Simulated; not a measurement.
# TiO2: Y on a Ti site, part 2 of 3

What does Y on a Ti site do to the electrons of TiO2? The defect is relaxed in a supercell and its densities are compared with the perfect crystal's.

DFT PBE, scalar-relativistic, plane waves, PAW.

### Step 4. The neutral defect

File input.yaml:

```yaml
crystal:
  lattice:
    - [-4.5922, -4.5922, 2.9574]
    - [-4.5922, 4.5922, 2.9574]
    - [-9.1844, 0.0, -5.9148]
  atoms:
    - { symbol: "Y", position: [0.0103925963, -0.0316959183, -0.0111466789], spin: 0.2 }
    - { symbol: Ti, position: [0.2478023295, 0.2596366383, 0.7407560124] }
    - { symbol: Ti, position: [0.504435522, 0.5065288184, 0.0037241694] }
    - { symbol: Ti, position: [0.5048413007, 0.4978337394, 0.4949075796] }
    - { symbol: Ti, position: [0.7547511883, 0.7371222188, 0.2565006378] }
    - { symbol: Ti, position: [0.7400303612, 0.7573740539, 0.7504983784] }
    - { symbol: Ti, position: [-0.0030773915, 0.0045435611, 0.5024984073] }
    - { symbol: Ti, position: [0.2479632437, 0.257005198, 0.2521225943] }
    - { symbol: Ti, position: [0.0082174807, 0.4878342716, -0.0040411983] }
    - { symbol: Ti, position: [0.2494742694, 0.7462117483, 0.7464707044] }
    - { symbol: Ti, position: [0.4994511084, 0.0011466597, 0.4968981367] }
    - { symbol: Ti, position: [0.4972754892, 0.0086992022, 0.0058687669] }
    - { symbol: Ti, position: [0.7316931137, 0.2568650597, 0.750890179] }
    - { symbol: Ti, position: [0.756702191, 0.234758041, 0.2460712197] }
    - { symbol: Ti, position: [-0.0018328921, 0.5049958997, 0.5037963256] }
    - { symbol: Ti, position: [0.2566464175, 0.7571167537, 0.2551137565] }
    - { symbol: O, position: [0.7559291696, 0.0896585259, 0.9181067412], spin: 0.2 }
    - { symbol: O, position: [0.0179248921, 0.3306644516, 0.673652643] }
    - { symbol: O, position: [0.2679129816, 0.5914271037, 0.9265805766] }
    - { symbol: O, position: [0.2716421535, 0.5733050291, 0.427248959] }
    - { symbol: O, position: [0.5263201987, 0.8277670655, 0.1767278834] }
    - { symbol: O, position: [0.5298441052, 0.824599338, 0.6700263297] }
    - { symbol: O, position: [0.7732975281, 0.0721727849, 0.4250240784] }
    - { symbol: O, position: [0.0256812464, 0.3100359046, 0.1732559834] }
    - { symbol: O, position: [0.2077754916, 0.991177886, 0.7919490421], spin: 0.2 }
    - { symbol: O, position: [0.4299083427, 0.2291740283, 0.5702105922] }
    - { symbol: O, position: [0.671348764, 0.4851095008, 0.8258121802] }
    - { symbol: O, position: [0.6719261568, 0.4676295419, 0.3296094314] }
    - { symbol: O, position: [0.9061139856, 0.6815433714, 0.0990290999], spin: 0.2 }
    - { symbol: O, position: [0.9271975291, 0.7291584111, 0.5798450193] }
    - { symbol: O, position: [0.1752278462, 0.9783004016, 0.329209917] }
    - { symbol: O, position: [0.4201166415, 0.2346155187, 0.0751687042] }
    - { symbol: O, position: [0.976628781, 0.6900988886, 0.8310145673] }
    - { symbol: O, position: [0.2297267493, 0.9240275395, 0.5707210182] }
    - { symbol: O, position: [0.4759439376, 0.172039651, 0.3254731987] }
    - { symbol: O, position: [0.4705845841, 0.1805498725, 0.825342653] }
    - { symbol: O, position: [0.7277822863, 0.4301382614, 0.5741696062] }
    - { symbol: O, position: [0.7278507917, 0.4126156105, 0.0743822293] }
    - { symbol: O, position: [0.9801191576, 0.6767662869, 0.3299045473] }
    - { symbol: O, position: [0.239892109, 0.9202491514, 0.08531819], spin: 0.2 }
    - { symbol: O, position: [0.0855439603, 0.2867339709, 0.9120198471], spin: 0.2 }
    - { symbol: O, position: [0.3300049632, 0.5287738586, 0.669843967] }
    - { symbol: O, position: [0.5761534726, 0.775271217, 0.9257392724] }
    - { symbol: O, position: [0.571807137, 0.7689914569, 0.4276792466] }
    - { symbol: O, position: [0.8138302315, 0.0102407234, 0.1865999851], spin: 0.2 }
    - { symbol: O, position: [0.8241448393, 0.0280887132, 0.6732223142] }
    - { symbol: O, position: [0.0735717891, 0.2755476414, 0.4238403846] }
    - { symbol: O, position: [0.3258779545, 0.5225216803, 0.1766257843] }
magnetization:
  spin_polarized: true
basis:
  ecutwfc: 420
  fft_grid_basis: typed
kpoints:
  mp_grid: { grid: [2, 2, 1] }
hamiltonian:
  xc: pbe
  pseudopotentials: { kind: paw }
scf:
  occupations: { method: gaussian, width: 0.05 }
output:
  forces: true
  stress: false
  eigenvalues: true
  bader: true
  write_density: true
  volumetric_format: npy
  populations: true
```

Started as:

```sh
$ dft run input.yaml --threads 4 --pin off --max-ram 10240MiB --backend cpu --events-out ev --progress --plain --runs-dir out
```

The program printed:

```text
Warning: RAYON_NUM_THREADS=4 ignored (pool sized by the plan → 4); use --threads N
Engine: dft, aarch64-unknown-linux-gnu
Pseudopotentials: kind: paw
Pseudopotential: Y, paw, valence charge 11, recommended cutoff 420 eV (normal), Y.paw
Pseudopotential: Ti, paw, valence charge 12, recommended cutoff 420 eV (normal), Ti.paw
Pseudopotential: O, paw, valence charge 6, recommended cutoff 420 eV (normal), O.paw
Functional definition: PBE
  parameter kappa = 0.804
  parameter beta = 0.06672455060314922
  exchange = pbe_x(kappa = kappa, mu = beta*pi^2/3)
  correlation = pbe_c(beta = beta)
Crystal: 48 atoms, lattice volume = 498.932 Å³
Basis set: ecut = 420 eV, 9765 PW (Γ), exchange–correlation on 96×96×150 points (8 copies of the dense FFT grid, shifted against one another)
Bands: 241, of which v1, the nominal top of the filled ones, is band 192 counted from 1 (191 counted from 0)
Symmetry: 1 space group operations
Space group: P1 (ITA 1), of the structure as read, at distance tolerance 7.9e-5 Å
Magnetic group: BNS 1.1 (UNI 1), of the structure as read, at distance tolerance 7.9e-5 Å
k-points: 4
Non-local potential: Y, projectors of the file, l = 0: 3, l = 1: 2, l = 2: 2, l = 3: 1
Non-local potential: Ti, projectors of the file, l = 0: 3, l = 1: 2, l = 2: 3, l = 3: 1
Non-local potential: O, projectors of the file, l = 0: 2, l = 1: 2, l = 2: 1
PAW form: soft (Blöchl's): semilocal exchange-correlation on the pseudo side does not see the compensation charge
PAW one-centre angular grid: Y, 590 points (default); XC on 64 Gauss nodes
PAW one-centre angular grid: Ti, 590 points (default); XC on 64 Gauss nodes
PAW one-centre angular grid: O, 110 points (default); XC on 64 Gauss nodes
Initial density: superposition of atomic densities (chi_scale 0.1, normalization cell, long waves kept (reshape's long-wave potential 0.16 eV rms))
Starting moments: Σ|m| = 1.4 μB on 7 of 48 sites
Initial wavefunctions: pseudopotential atomic-orbital guess
Functional: x = pbe(κ = 0.804, μ = 0.2195149727645171), c = pbe(β = 0.06672455060314922)
SCF iter   1: F=—  HF=-59553.021120 eV  |F-HF|=—  |Δ(HF+E_count)|=         —  Δρ=3.27e-2 (↑3.23e-2 ↓3.27e-2)  dr2=2.09e1  dr2_m=9.06e-2  M=0.496 μB ∫|m|=0.651 μB  β_m=0.30  ethr=3.10e-3  ⟨swp⟩=4.9  Hψ=6995  notcnv=0  defer=12
Mixer restart at iter 1: flushing history
preconditioner: auto → Kerker (q_TF=auto, 2.611 Å⁻¹)  [metal: Δε(μ)=0.035 eV  Ē_g=10.115 eV  σ=0.050 eV  W_gap=0.34  n_scr=140 (ndim 8)  ℏωp=26.9 eV  f_vac=0.000  D(μ)=10.20/eV (n_scr^D=66)]
spin=Collinear: Kerker preconditioning applied to the charge; magnetization (m = ρ↑ − ρ↓) channel mixes plain (no charge-response kernel on spin).
SCF iter   2: F=—  HF=-59555.004962 eV  |F-HF|=—  |Δ(HF+E_count)|=    1.98e0  Δρ=2.27e-2 (↑2.10e-2 ↓2.27e-2)  dr2=9.09e0  dr2_m=7.03e-2  M=0.382 μB ∫|m|=0.519 μB  β_m=0.50  ethr=3.10e-3  ⟨swp⟩=2.0  Hψ=2293  notcnv=0  defer=324
preconditioner: auto → Resta (q_TF=auto, 2.611 Å⁻¹)  ε∞=8.2  [insulator: Δε(μ)=0.049 eV  Ē_g=9.980 eV  σ=0.050 eV  W_gap=0.51  n_scr=140 (ndim 8)  ℏωp=26.9 eV  f_vac=0.000  D(μ)=9.50/eV (n_scr^D=44)  ε∞_Penn≈8.2]
spin=Collinear: Resta preconditioning applied to the charge; magnetization (m = ρ↑ − ρ↓) channel mixes plain (no charge-response kernel on spin).
SCF iter   3: F=—  HF=-59563.639450 eV  |F-HF|=—  |Δ(HF+E_count)|=    8.63e0  Δρ=1.23e-2 (↑1.09e-2 ↓1.23e-2)  dr2=3.33e0  dr2_m=2.24e-2  M=0.219 μB ∫|m|=0.328 μB  β_m=0.66  ethr=2.37e-3  ⟨swp⟩=2.0  Hψ=3044  notcnv=0  defer=324
SCF iter   4: F=—  HF=-59564.996660 eV  |F-HF|=—  |Δ(HF+E_count)|=    1.36e0  Δρ=7.04e-3 (↑7.04e-3 ↓6.85e-3)  dr2=9.75e-1  dr2_m=1.01e-3  M=0.189 μB ∫|m|=0.268 μB  β_m=0.67  ethr=8.70e-4  ⟨swp⟩=2.0  Hψ=3316  notcnv=0  defer=348
SCF iter   5: F=—  HF=-59564.996760 eV  |F-HF|=—  |Δ(HF+E_count)|=   1.00e-4  Δρ=3.04e-3 (↑2.81e-3 ↓3.04e-3)  dr2=2.21e-1  dr2_m=2.57e-4  M=0.173 μB ∫|m|=0.239 μB  β_m=0.70  ethr=2.55e-4  ⟨swp⟩=2.0  Hψ=2744  notcnv=0  defer=348
SCF iter   6: F=—  HF=-59565.028973 eV  |F-HF|=—  |Δ(HF+E_count)|=   3.22e-2  Δρ=2.72e-3 (↑2.49e-3 ↓2.72e-3)  dr2=1.46e-1  dr2_m=1.32e-4  M=0.156 μB ∫|m|=0.217 μB  β_m=0.59  ethr=5.77e-5  ⟨swp⟩=2.0  Hψ=2982  notcnv=0  defer=348
SCF iter   7: F=—  HF=-59565.019540 eV  |F-HF|=—  |Δ(HF+E_count)|=   9.43e-3  Δρ=9.40e-4 (↑8.26e-4 ↓9.40e-4)  dr2=1.61e-2  dr2_m=6.77e-5  M=0.178 μB ∫|m|=0.232 μB  β_m=0.66  ethr=3.82e-5  ⟨swp⟩=1.8  Hψ=2560  notcnv=0  defer=348
SCF iter   8: F=—  HF=-59565.034371 eV  |F-HF|=—  |Δ(HF+E_count)|=   1.48e-2  Δρ=4.89e-4 (↑4.18e-4 ↓4.89e-4)  dr2=5.23e-3  dr2_m=2.08e-5  M=0.178 μB ∫|m|=0.232 μB  β_m=0.71  ethr=4.21e-6  ⟨swp⟩=2.0  Hψ=2719  notcnv=0  defer=348
SCF iter   9: F=—  HF=-59565.036450 eV  |F-HF|=—  |Δ(HF+E_count)|=   2.08e-3  Δρ=2.84e-4 (↑2.73e-4 ↓2.84e-4)  dr2=1.74e-3  dr2_m=3.17e-6  M=0.182 μB ∫|m|=0.237 μB  β_m=0.65  ethr=1.36e-6  ⟨swp⟩=2.0  Hψ=2794  notcnv=0  defer=348
[... 3 lines left out ...]
SCF iter  13: F=—  HF=-59565.036573 eV  |F-HF|=—  |Δ(HF+E_count)|=   1.22e-6  Δρ=1.92e-5 (↑1.92e-5 ↓1.68e-5)  dr2=4.55e-6  dr2_m=3.52e-7  M=0.187 μB ∫|m|=0.243 μB  β_m=0.64  ethr=1.20e-8  ⟨swp⟩=2.0  Hψ=2688  notcnv=0  defer=348
SCF iter  14: F=—  HF=-59565.036575 eV  |F-HF|=—  |Δ(HF+E_count)|=   1.45e-6  Δρ=1.30e-5 (↑9.62e-6 ↓1.30e-5)  dr2=1.28e-6  dr2_m=3.01e-7  M=0.188 μB ∫|m|=0.245 μB  β_m=0.67  ethr=1.19e-9  ⟨swp⟩=2.0  Hψ=2944  notcnv=0  defer=348
SCF iter  15: F=—  HF=-59565.036575 eV  |F-HF|=—  |Δ(HF+E_count)|=   6.82e-7  Δρ=1.02e-5 (↑7.29e-6 ↓1.02e-5)  dr2=3.02e-7  dr2_m=2.86e-7  M=0.190 μB ∫|m|=0.247 μB  β_m=0.83  ethr=3.34e-10  ⟨swp⟩=2.0  Hψ=2887  notcnv=0  defer=348
SCF iter  16: F=—  HF=-59565.036576 eV  |F-HF|=—  |Δ(HF+E_count)|=   3.54e-7  Δρ=1.11e-5 (↑1.11e-5 ↓7.20e-6)  dr2=6.79e-7  dr2_m=2.50e-7  M=0.191 μB ∫|m|=0.249 μB  β_m=0.90  ethr=7.90e-11  ⟨swp⟩=2.0  Hψ=2950  notcnv=0  defer=348
SCF iter  17: F=—  HF=-59565.036576 eV  |F-HF|=—  |Δ(HF+E_count)|=   3.49e-7  Δρ=1.05e-5 (↑8.23e-6 ↓1.05e-5)  dr2=8.48e-7  dr2_m=2.17e-7  M=0.194 μB ∫|m|=0.253 μB  β_m=0.92  ethr=7.90e-11  ⟨swp⟩=2.0  Hψ=3450  notcnv=0  defer=348
SCF iter  18: F=—  HF=-59565.036576 eV  |F-HF|=—  |Δ(HF+E_count)|=   4.55e-7  Δρ=1.18e-5 (↑8.29e-6 ↓1.18e-5)  dr2=1.49e-6  dr2_m=1.78e-7  M=0.197 μB ∫|m|=0.258 μB  β_m=0.86  ethr=7.90e-11  ⟨swp⟩=2.0  Hψ=2999  notcnv=0  defer=348
SCF iter  19: F=—  HF=-59565.036577 eV  |F-HF|=—  |Δ(HF+E_count)|=   6.36e-7  Δρ=8.06e-6 (↑8.06e-6 ↓6.42e-6)  dr2=8.18e-7  dr2_m=7.71e-8  M=0.205 μB ∫|m|=0.268 μB  β_m=0.81  ethr=7.90e-11  ⟨swp⟩=3.0  Hψ=3469  notcnv=0  defer=348
SCF iter  20: F=—  HF=-59565.036577 eV  |F-HF|=—  |Δ(HF+E_count)|=   3.29e-7  Δρ=3.67e-6 (↑3.29e-6 ↓3.67e-6)  dr2=2.33e-7  dr2_m=1.45e-8  M=0.213 μB ∫|m|=0.279 μB  β_m=0.81  ethr=7.90e-11  ⟨swp⟩=3.0  Hψ=3594  notcnv=0  defer=348
SCF iter  21: F=—  HF=-59565.036577 eV  |F-HF|=—  |Δ(HF+E_count)|=   1.11e-7  Δρ=2.38e-6 (↑2.38e-6 ↓2.26e-6)  dr2=1.04e-7  dr2_m=1.66e-9  M=0.217 μB ∫|m|=0.284 μB  β_m=0.72  ethr=6.09e-11  ⟨swp⟩=2.0  Hψ=2976  notcnv=0  defer=348
SCF iter  22: F=-59565.036577 eV  HF=-59565.036577 eV  |F-HF|=2.69e-8  |Δ(HF+E_count)|=   5.37e-9  Δρ=1.47e-6 (↑1.28e-6 ↓1.47e-6)  dr2=4.06e-8  dr2_m=1.35e-10  M=0.218 μB ∫|m|=0.286 μB  ethr=2.61e-11  ⟨swp⟩=8.6  Hψ=8333  notcnv=0
SCF 1 converged in 22 iterations: F = -59565.036577 eV  dr2 = 4.06e-8
SCF converged after 22 iterations
Magnetization: 0.2183 μB (191.6092 up, 191.3908 down)
Absolute magnetization: 0.2858 μB (∫|ρ↑−ρ↓|, with the PAW one-centre terms)
Spin contamination: 0.0002 ħ² per cell (⟨S²⟩ above its minimum at these occupations)
Per-site moments (μB) at R_I (Å): [(-3.8710301664073225e-5, 0.8817565846775355), (-0.001077950172782977, 0.7686986364240777), (-0.0009200644574287366, 0.7903897683440426), (-0.0011347660339480422, 0.774306016100381), (-0.0012313254964641258, 0.7596551217132188), (-0.0014464949839142727, 0.7797672545568856), (-0.002108571224629531, 0.7932177602142818), (-0.0015633640471047691, 0.7892884307074921), (-0.001087810514206996, 0.7656954851442948), (-0.0015180064556186794, 0.7880973584991281), (-0.0019457612851215224, 0.7939577659814303), (-0.0008186797272048357, 0.7777156830032997), (-0.0008758357219036671, 0.7759184746478006), (-0.00150310751926445, 0.763100639573142), (-0.0014684470421103609, 0.7885234371060684), (-0.0014609088898278842, 0.7755892619176114), (0.001960014491670238, 0.7760409022476245), (0.006663395435465756, 0.7885234371060684), (0.004312459726871578, 0.8021521011020692), (0.006662008201621354, 0.8020431650243559), (0.007442512490954471, 0.7942138320401954), (0.009824767949671194, 0.7797672545568856), (0.007829150480390405, 0.8050298216793859), (0.00936102172931753, 0.7958388464182423), (0.009613698113612113, 0.7686986364240777), (0.0061235522047267815, 0.7948483328507698), (0.00386860873263887, 0.7989461134788909), (0.003907582208843881, 0.774306016100381), (0.005827202361262779, 0.7596551217132188), (0.010309223044133236, 0.8043580053499834), (0.01261959658487041, 0.7913409530973924), (0.005454032467663897, 0.7912379448570417), (0.005146763016279544, 0.7933595290796746), (0.01635118209985087, 0.7996232576179619), (0.0070066197750387115, 0.7939577659814303), (0.006650289422164003, 0.7759184746478006), (0.004277949728404602, 0.7992111155828897), (0.004865664502361181, 0.7903897683440426), (0.009058121136894984, 0.7992028970263082), (0.0036178329017932634, 0.7755892619176114), (0.004500043666394234, 0.7656954851442948), (0.005285341547630193, 0.7880973584991281), (0.004567737477377127, 0.7925840488693047), (0.010279690164952655, 0.7942440448724162), (0.008414655996113775, 0.763100639573142), (0.005874031468063263, 0.7932177602142818), (0.007839696557820804, 0.7942474629531742), (0.0036624826878478623, 0.7892884307074921)]
Free energy (F): -59565.036577 eV
Harris-Foulkes:  -59565.036577 eV  (|F-HF|=2.69e-8)
Internal energy: -59565.016264 eV  (E = F + TS)
E sigma→0 (E₀):  -59565.026420 eV
Entropy (-TS):   -0.020314 eV (-0.423 meV/atom)
Fermi energy:    8.979588 eV
--- Per-component energies (eV) ---
  E_band       = -2932.377433
  E_kinetic    = 10040.921400
  E_local      = -24389.523016  (includes V_loc(G=0)·N_el)
  E_nonlocal   = 1622.322975
  E_hartree    = 9285.972514
  E_xc         = -4025.784476
  E_vxc        = -5080.331254  (∫ρ·V_xc dr)
  E_paw        = -23560.523625  (= ΣΔE_a)
  E_vpaw       = -3697.784392  (= ΣTr[D̂ρ^β])
  E_aug_tail   = 0.080825  (compensation charges beyond the density's cutoff)
  E_ewald      = -28538.482861
  E_smearing   = -0.020314  (= −TS)
  E_closure    = -0.000000  (closes the sum)
  Σ components = -59565.036577   (vs F -59565.036577, Δ=0.00e0)
--- Forces (eV/Å), atoms counted from 1 ---
  atom   1  Y     -0.00186467    -0.00817507    -0.00221360
  atom   2  Ti    -0.00058112     0.00021672    -0.00396891
  atom   3  Ti    -0.00554080    -0.00096363     0.00086275
  atom   4  Ti     0.00223117     0.00043581     0.00631264
  atom   5  Ti     0.00558814    -0.00721577     0.00932312
  atom   6  Ti    -0.00417416    -0.00333933    -0.00663303
  atom   7  Ti     0.00192530     0.00365260    -0.00614316
  atom   8  Ti    -0.00336137     0.00257350    -0.00177141
  atom   9  Ti     0.00157327     0.00077294    -0.00235066
  atom  10  Ti     0.00566451    -0.00032023     0.00238107
  atom  11  Ti    -0.00109508    -0.00590090    -0.00508010
  atom  12  Ti     0.00109510     0.00108638    -0.00580400
  atom  13  Ti    -0.00235965     0.00036023     0.00007547
  atom  14  Ti    -0.00193145    -0.00175050    -0.00539553
  atom  15  Ti    -0.00054381    -0.00194156     0.00360597
  atom  16  Ti     0.00491408     0.00277388     0.00626237
  atom  17  O      0.00103147     0.00308976     0.00376667
  atom  18  O     -0.00069261     0.00256439    -0.00174422
  atom  19  O      0.00226757    -0.00188535     0.00087347
  atom  20  O     -0.00039743    -0.00584286    -0.00752061
  atom  21  O     -0.00434636    -0.00494774    -0.00033648
  atom  22  O      0.00210636     0.00123198     0.00560271
  atom  23  O      0.00173785     0.00579572     0.00342676
  atom  24  O     -0.00130805    -0.00111373    -0.00417467
  atom  25  O      0.00080156     0.00306287     0.00470907
  atom  26  O     -0.00232662     0.00243750    -0.00290077
  atom  27  O     -0.00019117     0.00153151     0.00320746
  atom  28  O     -0.00728171     0.00463563    -0.00635012
  atom  29  O      0.00520325     0.00459302    -0.00332230
  atom  30  O      0.00442432     0.00134842     0.00550222
  atom  31  O     -0.00047302     0.00328437     0.00252025
  atom  32  O      0.00860602    -0.00616638    -0.00135018
  atom  33  O      0.00169999     0.00261851    -0.00466378
  atom  34  O     -0.00559479     0.00156396     0.00048365
  atom  35  O     -0.00543929     0.00151326     0.00043209
  atom  36  O     -0.00279698    -0.00370804     0.00466492
  atom  37  O      0.00298353     0.00095118    -0.00097943
  atom  38  O      0.00148000    -0.00191067     0.00550344
  atom  39  O      0.00422929     0.00260283    -0.00720387
  atom  40  O      0.00208593     0.00016593     0.00636971
  atom  41  O     -0.00095303     0.00088087     0.00256647
  atom  42  O      0.00206259    -0.00042119     0.00165777
  atom  43  O     -0.00504197     0.00146557     0.00452696
  atom  44  O     -0.00249539    -0.00181455    -0.00286204
  atom  45  O     -0.00355941    -0.00057504    -0.00584237
  atom  46  O      0.00562336    -0.00052930     0.00761262
  atom  47  O      0.00053805     0.00032479     0.00253758
  atom  48  O     -0.00551613     0.00100556    -0.00618199
  max |Σ_I F_I| component: 1.78e-5 eV/Å
--- Band table (eV; the first three rows and the last of 8) ---
[... 4 lines left out ...]
--- Löwdin populations: 48 sites ---
  site symbol       q [e]    m [muB]
     0      Y      9.9762    -0.0005
     1     Ti     10.6618    -0.0022
     2     Ti     10.6318    -0.0018
     3     Ti     10.6657    -0.0023
     4     Ti     10.6649    -0.0025
     5     Ti     10.6384    -0.0028
     6     Ti     10.6364    -0.0041
     7     Ti     10.6331    -0.0030
     8     Ti     10.6393    -0.0022
     9     Ti     10.6450    -0.0030
    10     Ti     10.6335    -0.0037
    11     Ti     10.6363    -0.0017
    12     Ti     10.6404    -0.0018
    13     Ti     10.6373    -0.0030
    14     Ti     10.6418    -0.0028
    15     Ti     10.6401    -0.0029
    16      O      6.5968     0.0023
    17      O      6.6427     0.0080
    18      O      6.6593     0.0051
    19      O      6.6421     0.0079
    20      O      6.6323     0.0087
    21      O      6.6202     0.0118
    22      O      6.6352     0.0092
    23      O      6.6302     0.0111
    24      O      6.5806     0.0116
    25      O      6.6377     0.0072
    26      O      6.6392     0.0045
    27      O      6.6362     0.0046
    28      O      6.5952     0.0070
    29      O      6.6349     0.0121
    30      O      6.6296     0.0151
    31      O      6.6355     0.0065
    32      O      6.6591     0.0060
    33      O      6.6234     0.0193
    34      O      6.6323     0.0083
    35      O      6.6295     0.0080
    36      O      6.6437     0.0051
    37      O      6.6301     0.0058
    38      O      6.6436     0.0107
    39      O      6.5961     0.0044
    40      O      6.6053     0.0054
    41      O      6.6514     0.0062
    42      O      6.6404     0.0054
    43      O      6.6379     0.0122
    44      O      6.5884     0.0103
    45      O      6.6411     0.0070
    46      O      6.6370     0.0091
    47      O      6.6391     0.0043
  spilling = 0.003217 (of n_electrons = 383.000000)
--- Bader charges: 48 sites ---
  site symbol  charge [e]  shift [e]    m [muB]
     0      Y      2.1837     0.0002    -0.0001
     1     Ti      2.2703     0.0049    -0.0015
     2     Ti      2.2805     0.0040    -0.0012
     3     Ti      2.2739     0.0047    -0.0016
     4     Ti      2.2630     0.0049    -0.0018
     5     Ti      2.2774     0.0042    -0.0020
     6     Ti      2.2841     0.0041    -0.0029
     7     Ti      2.2837     0.0041    -0.0022
     8     Ti      2.2754     0.0044    -0.0015
     9     Ti      2.2741     0.0043    -0.0021
    10     Ti      2.2851     0.0042    -0.0026
    11     Ti      2.2764     0.0045    -0.0012
    12     Ti      2.2793     0.0045    -0.0012
    13     Ti      2.2776     0.0045    -0.0021
    14     Ti      2.2852     0.0043    -0.0020
    15     Ti      2.2800     0.0044    -0.0020
    16      O     -1.1599     0.0025     0.0022
    17      O     -1.1375     0.0020     0.0075
    18      O     -1.1628     0.0016     0.0048
    19      O     -1.1389     0.0020     0.0074
    20      O     -1.1296     0.0020     0.0084
    21      O     -1.1117     0.0021     0.0111
    22      O     -1.1273     0.0019     0.0087
    23      O     -1.1254     0.0020     0.0105
    24      O     -1.1414     0.0024     0.0112
    25      O     -1.1341     0.0021     0.0068
    26      O     -1.1345     0.0019     0.0043
    27      O     -1.1287     0.0022     0.0044
    28      O     -1.1523     0.0024     0.0068
    29      O     -1.1272     0.0019     0.0114
    30      O     -1.1215     0.0020     0.0142
    31      O     -1.1329     0.0020     0.0061
    32      O     -1.1631     0.0017     0.0057
    33      O     -1.1113     0.0020     0.0183
    34      O     -1.1253     0.0020     0.0078
    35      O     -1.1254     0.0021     0.0076
    36      O     -1.1423     0.0021     0.0048
    37      O     -1.1275     0.0020     0.0055
    38      O     -1.1389     0.0019     0.0101
    39      O     -1.1578     0.0025     0.0041
    40      O     -1.1480     0.0025     0.0052
    41      O     -1.1502     0.0021     0.0059
    42      O     -1.1356     0.0020     0.0051
    43      O     -1.1311     0.0020     0.0116
    44      O     -1.1293     0.0025     0.0098
    45      O     -1.1355     0.0020     0.0065
    46      O     -1.1295     0.0020     0.0087
    47      O     -1.1333     0.0020     0.0041
  estimated error of the sums over rays = 5.8e-4 e
```

It took 5.1 min on 4 threads of Arm Neoverse N1, shared host; peak memory 2.6 GiB.

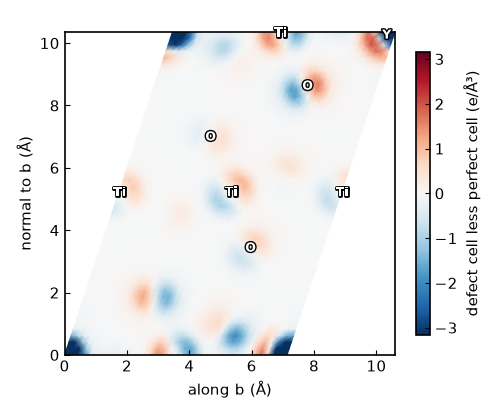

Density of the defect cell less that of the perfect one in a lattice plane of the grid's cell (edges 7.14 and 10.92 Å, at 0.997 of the third edge), which holds Y and Ti and O; moved atoms show as pairs of gain and loss.

(Part 2 of 3 ends here.)
